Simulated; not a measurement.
# SrO: how well the lattice conducts heat

SrO, cubic, space group Fm3̄m (No. 225); a = 5.160 Å. r²SCAN force constants from the program, at the computed lattice constants; third-order terms from a 3 × 3 × 3 supercell, between atoms up to 4.6 Å apart, 21 × 21 × 21 phonon wavevectors.

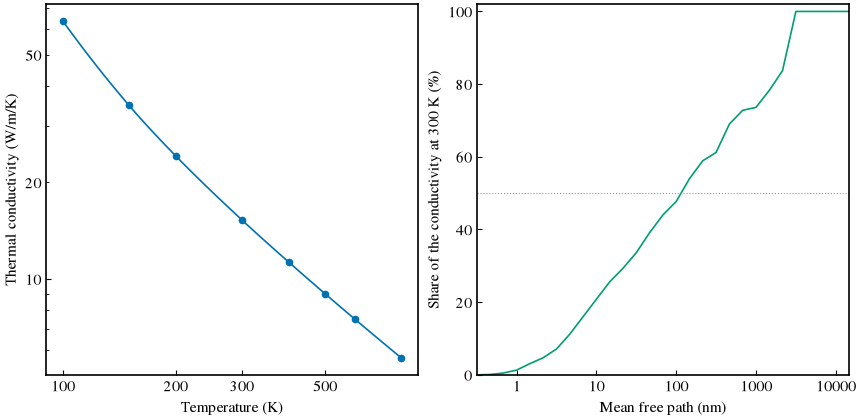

At 300 K the lattice conducts 15 W/m/K. From 300 K up the conductivity falls as T to the power −1.01, close to the 1/T that scattering between three phonons gives. In the relaxation-time approximation half of the heat at 300 K is carried by phonons with mean free paths under 110 nm. A film or grain of 100 nm would therefore conduct clearly worse than the bulk. Steps at the longest paths come from the finite mesh of wavevectors. Three-phonon scattering and scattering by natural isotopes are included, solved beyond the relaxation-time approximation. Four-phonon processes, which would lower the values, aren't included, nor are surfaces and defects, which limit real samples at low temperature.

Run time: 11 min on 1 × NVIDIA GB200 (shared by up to 2 runs) with 18 threads of Arm Neoverse V2, shared host (finite-displacement phonons and thermal conductivity, r2SCAN, SrO, 2 atoms in the unit cell, k-mesh 6×6×6, cutoff 500 eV, q-mesh 6×6×6, third-order supercell 3×3×3, dense mesh 21×21×21).
